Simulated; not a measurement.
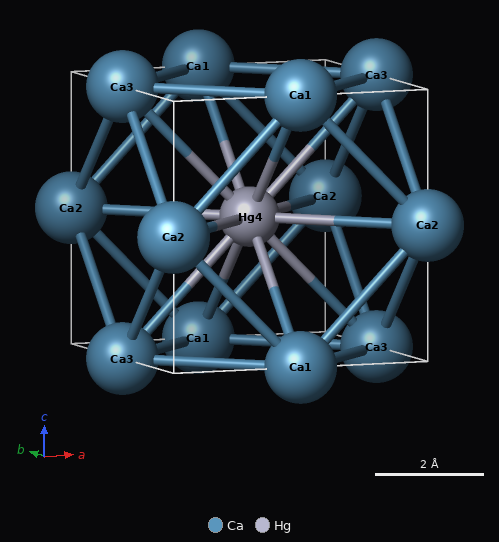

Fig. 1: The input geometry (ball-and-stick view of the cell of the calculation, seen slightly off an axis; atoms are numbered from 1 in the order of the input). Near neighbours in the crystal (not all of them lie inside the picture): Ca has 8 Ca at 3.61 Å and 4 Hg at 3.61 Å; Hg has 12 Ca at 3.61 Å.

# Run report: Ca$_{3}$Hg, single-point calculation

The run: single-point calculation of Ca$_{3}$Hg (4 atoms in the cell). Method and program: DFT PBEsol, scalar-relativistic, plane waves, PAW, no spin polarisation.

The structure derives from a Materials Project entry. Figures and captions count atoms from 1; the log counts them from 0 in places.

**Input file**
```yaml
crystal:
  lattice:
    - [5.100185, 0.0, 0.0]
    - [0.0, 5.100185, 0.0]
    - [0.0, 0.0, 5.100185]
  atoms:
    - { symbol: Ca, position: [0.5, 0.0, 0.0] }
    - { symbol: Ca, position: [0.0, 0.0, 0.5] }
    - { symbol: Ca, position: [0.0, 0.5, 0.0] }
    - { symbol: Hg, position: [0.5, 0.5, 0.5] }
basis:
  ecutwfc: 420
  fft_grid_basis: typed
kpoints:
  mp_grid: { grid: [8, 8, 8] }
hamiltonian:
  xc: pbesol
  pseudopotentials: { kind: paw }
scf:
  occupations: { method: gaussian, width: 0.05 }
output:
  forces: true
  stress: true
  eigenvalues: true
  bader: true
  write_density: true
  volumetric_format: npy
```

Hardware: 1 thread of Arm Neoverse N1, 98 GiB of memory available, shared host.

Command:
```bash
dft run input.yaml --threads 1 --pin off --max-ram 2560MiB --backend cpu --events-out ev --progress --plain --runs-dir out
```

**What the program printed**
```
Engine: dft, aarch64-unknown-linux-gnu
Pseudopotentials: kind: paw
Pseudopotential: Ca, paw, valence charge 10, recommended cutoff 420 eV (normal), Ca.paw
Pseudopotential: Hg, paw, valence charge 20, recommended cutoff 420 eV (normal), Hg.paw
Functional definition: PBEsol
  exchange = pbesol_x
  correlation = pbesol_c
Crystal: 4 atoms, lattice volume = 132.665 Å³
Basis set: ecut = 420 eV, 2553 PW (Γ), exchange–correlation on 72×72×72 points (8 copies of the dense FFT grid, shifted against one another)
Bands: 30, of which v1, the nominal top of the filled ones, is band 25 counted from 1 (24 counted from 0)
Symmetry: 48 space group operations
Space group: Pm-3m (ITA 221), of the structure as read, at distance tolerance 5.1e-5 Å
k-points: 35 of 512
Non-local potential: Ca, projectors of the file, l = 0: 3, l = 1: 2, l = 2: 2
Non-local potential: Hg, projectors of the file, l = 0: 3, l = 1: 2, l = 2: 2, l = 3: 1
PAW form: soft (Blöchl's): semilocal exchange-correlation on the pseudo side does not see the compensation charge
PAW frozen core: Ca, regenerated for the run's functional, and the local potential with it (the file was generated under x = pbe(κ = 0.804, μ = 0.2195149727645171), c = pbe(β = 0.06672455060314922))
PAW frozen core: Hg, regenerated for the run's functional, and the local potential with it (the file was generated under x = pbe(κ = 0.804, μ = 0.2195149727645171), c = pbe(β = 0.06672455060314922))
PAW one-centre angular grid: Ca, 110 points (default); XC on 64 Gauss nodes
PAW one-centre angular grid: Hg, 590 points (default); XC on 64 Gauss nodes
Initial density: superposition of atomic densities (neutral atoms: chi_scale 0, normalization atom), corrected by the library's trained network
Initial wavefunctions: pseudopotential atomic-orbital guess
Functional: x = pbesol(κ = 0.804, μ = 0.12345679012345678), c = pbesol(β = 0.046)
SCF iter   1: F=—  HF=-19050.045112 eV  |F-HF|=—  |Δ(HF+E_count)|=         —  Δρ=3.47e-3  dr2=3.94e-2  ethr=1.77e-3  ⟨swp⟩=8.7  Hψ=5030  notcnv=0
preconditioner: auto → Kerker (q_TF=auto, 2.319 Å⁻¹)  [metal: Δε(μ)=0.050 eV  Ē_g=5.883 eV  σ=0.050 eV  W_gap=0.48  n_scr=26 (ndim 8)  ℏωp=13.7 eV  f_vac=0.000  D(μ)=5.03/eV (n_scr^D=32)]
SCF iter   2: F=—  HF=-19050.039669 eV  |F-HF|=—  |Δ(HF+E_count)|=   5.44e-3  Δρ=1.93e-3  dr2=1.36e-2  ethr=7.88e-5  ⟨swp⟩=2.0  Hψ=1496  notcnv=0  defer=22
SCF iter   3: F=—  HF=-19050.036636 eV  |F-HF|=—  |Δ(HF+E_count)|=   3.03e-3  Δρ=4.29e-4  dr2=5.79e-4  ethr=2.71e-5  ⟨swp⟩=2.0  Hψ=1286  notcnv=0  defer=22
SCF iter   4: F=—  HF=-19050.036576 eV  |F-HF|=—  |Δ(HF+E_count)|=   6.04e-5  Δρ=1.04e-4  dr2=1.95e-5  ethr=1.16e-6  ⟨swp⟩=2.0  Hψ=1139  notcnv=0  defer=22
SCF iter   5: F=—  HF=-19050.036595 eV  |F-HF|=—  |Δ(HF+E_count)|=   1.96e-5  Δρ=4.03e-5  dr2=2.55e-6  ethr=3.91e-8  ⟨swp⟩=2.1  Hψ=1376  notcnv=0  defer=22
SCF iter   6: F=—  HF=-19050.036595 eV  |F-HF|=—  |Δ(HF+E_count)|=   1.31e-7  Δρ=1.16e-5  dr2=1.88e-7  ethr=5.11e-9  ⟨swp⟩=2.2  Hψ=1825  notcnv=0  defer=22
SCF iter   7: F=-19050.036595 eV  HF=-19050.036595 eV  |F-HF|=1.75e-9  |Δ(HF+E_count)|=   1.93e-8  Δρ=2.60e-6  dr2=9.63e-9  ethr=2.00e-10  ⟨swp⟩=7.7  Hψ=4133  notcnv=0
SCF 1 converged in 7 iterations: F = -19050.036595 eV  dr2 = 9.63e-9
  greatest PAW one-centre occupation: 1.000 electrons in one spin orbital (limit 2), on the Hg atom at site 3 (counted from 0), in its partial waves of l = 0
```

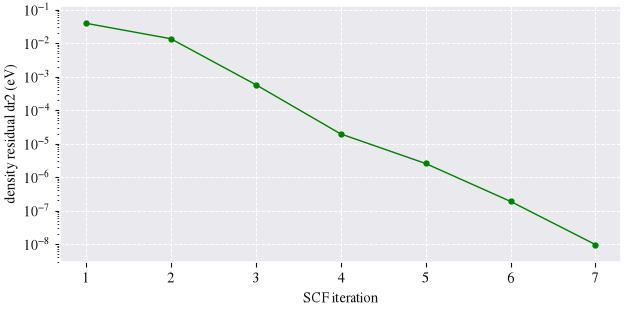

Fig. 2: Convergence of the self-consistent field: density residual dr2 against the SCF iteration. The residual falls at every step.

```
SCF converged after 7 iterations
Free energy (F): -19050.036595 eV
Harris-Foulkes:  -19050.036595 eV  (|F-HF|=1.75e-9)
Internal energy: -19050.031220 eV  (E = F + TS)
E sigma→0 (E₀):  -19050.033908 eV
Entropy (-TS):   -0.005375 eV (-1.344 meV/atom)
Fermi energy:    7.471902 eV
--- Per-component energies (eV) ---
  E_band       = -978.775891
  E_kinetic    = 1431.387359
  E_local      = -5793.910675  (includes V_loc(G=0)·N_el)
  E_nonlocal   = 268.718436
  E_hartree    = 2260.204627
  E_xc         = -623.303452
  E_vxc        = -768.448604  (∫ρ·V_xc dr)
  E_paw        = -12309.866761  (= ΣΔE_a)
  E_vpaw       = -636.927268  (= ΣTr[D̂ρ^β])
  E_aug_tail   = 0.000857  (compensation charges beyond the density's cutoff)
  E_ewald      = -4283.946645
  E_core_change = 0.685034  (= ΣΔE_core)
  E_smearing   = -0.005375  (= −TS)
  E_closure    = 0.000000  (closes the sum)
  Σ components = -19050.036595   (vs F -19050.036595, Δ=0.00e0)
--- Forces (eV/Å), atoms counted from 1 ---
  atom   1  Ca    -0.00000000    -0.00000000    -0.00000000
  atom   2  Ca     0.00000000     0.00000000     0.00000000
  atom   3  Ca     0.00000000     0.00000000     0.00000000
  atom   4  Hg     0.00000000    -0.00000000     0.00000000
  max |Σ_I F_I| component: 1.94e-28 eV/Å
--- Stress (GPa, compression-positive) ---
       -1.269100       0.000000       0.000000
        0.000000      -1.269100       0.000000
        0.000000       0.000000      -1.269100
  P = ⅓ Tr σ = -1.2691 GPa (-12.691 kbar)
--- Band table (eV; the first three rows and the last of 35) ---
  k-point 0: bands = ["-107.5850", "-55.9409", "-55.9409", "-55.9409", "-34.1349", "-34.0947", "-34.0947", "-15.3061", "-15.3061", "-15.3061", "-15.1800", "-15.1800", "-15.1800", "-15.0943", "-15.0943", "-15.0943", "0.6360", "0.6360", "0.6692", "0.6692", "0.6692", "1.6067", "5.8560", "8.0513", "8.0513", "8.3771", "8.3771", "8.3771", "8.5493", "8.5493"]
  k-point 1: bands = ["-107.5850", "-55.9409", "-55.9409", "-55.9409", "-34.1335", "-34.0961", "-34.0947", "-15.3015", "-15.3015", "-15.2991", "-15.1815", "-15.1815", "-15.1806", "-15.1030", "-15.0975", "-15.0975", "0.6396", "0.6467", "0.6701", "0.6707", "0.6707", "1.6937", "5.8037", "7.4377", "8.1432", "8.1995", "8.1995", "8.5751", "8.7138", "8.7138"]
  k-point 2: bands = ["-107.5850", "-55.9409", "-55.9409", "-55.9409", "-34.1297", "-34.0998", "-34.0947", "-15.2891", "-15.2891", "-15.2788", "-15.1862", "-15.1862", "-15.1820", "-15.1273", "-15.1056", "-15.1056", "0.6484", "0.6714", "0.6723", "0.6741", "0.6741", "1.9408", "5.4450", "7.0640", "7.9839", "7.9839", "8.4042", "8.6428", "8.9107", "8.9107"]
  k-point 34: bands = ["-107.5850", "-55.9409", "-55.9409", "-55.9409", "-34.1079", "-34.1079", "-34.1079", "-15.3721", "-15.2926", "-15.2926", "-15.2926", "-15.1098", "-15.1098", "-15.1098", "-15.0949", "-15.0949", "0.6252", "0.6252", "0.6252", "0.7527", "0.7527", "3.0606", "7.0284", "7.0284", "7.0284", "7.1590", "7.1590", "7.1590", "7.6679", "9.8924"]
--- Bader charges: 4 sites ---
  site symbol  charge [e]  shift [e] shared [e]
     0     Ca      0.9113     0.0000     0.7029
     1     Ca      0.9113     0.0000     0.7029
     2     Ca      0.9113     0.0000     0.7029
     3     Hg     -2.1080     0.0000    -2.1087
  maxima off the nuclei: 1, with 0.6260 electrons
  on the straight line to a nucleus their density falls by 1.8e-2 of itself; PAW files or a low cutoff
  can make one that falls by little (a run on other files and one at a higher cutoff tell): if they did, read the shared
  charge, to which what the maxima have on the atom's side is counted
  estimated error of the sums over rays = 6.5e-4 e
```

**Summary**

- outcome: converged
- space group (tolerance 0.01 Å): Pm-3m (221)
- electrons treated: 50
- free energy: −19050.0366 eV
- Fermi energy: 7.472 eV
- gap on the k-point mesh: none (metallic)
- pressure: −1.27 GPa
- largest force (length of the vector): under 0.001 eV/Å
- wall time: 43 s
- peak memory: 0.39 GiB

**Notes**

Spin–orbit coupling is left out, which matters for Hg.
